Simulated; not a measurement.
# MnCu₂SnSe₄: which moments are parallel?

MnCu₂SnSe₄ in the tetragonal space group I4̄2m. Collinear spins, LDA+U. Red arrows stand for moments up, blue ones for moments down; the arrows' direction in space is only a way to draw them. Other atoms are drawn small. Thin lines mark a cell that repeats in the calculation.

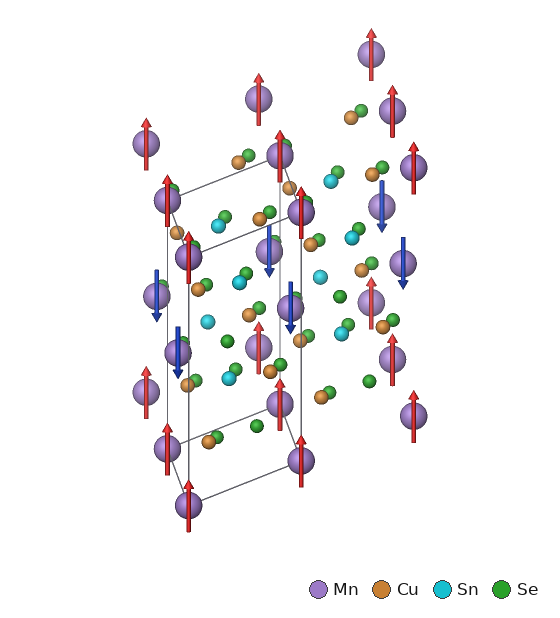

The Mn atoms carry 4.31 μB each, as the program attributes them to the atoms. Counted once each, as many moments point up as down, so the order is antiferromagnetic; the picture shows some atoms more than once. Seen from any one Mn atom, of the 4 Mn at 5.79 Å, 2 are parallel and 2 antiparallel. Whether this order is the lowest in energy takes runs of other orders to tell.

Measured cost: 2.2 min on 4 threads of Arm Neoverse V2, shared host (SCF, LDA+U, spin-polarised, MnCu2SnSe4, 16 atoms, k-mesh 6×3×6, cutoff 420 eV).
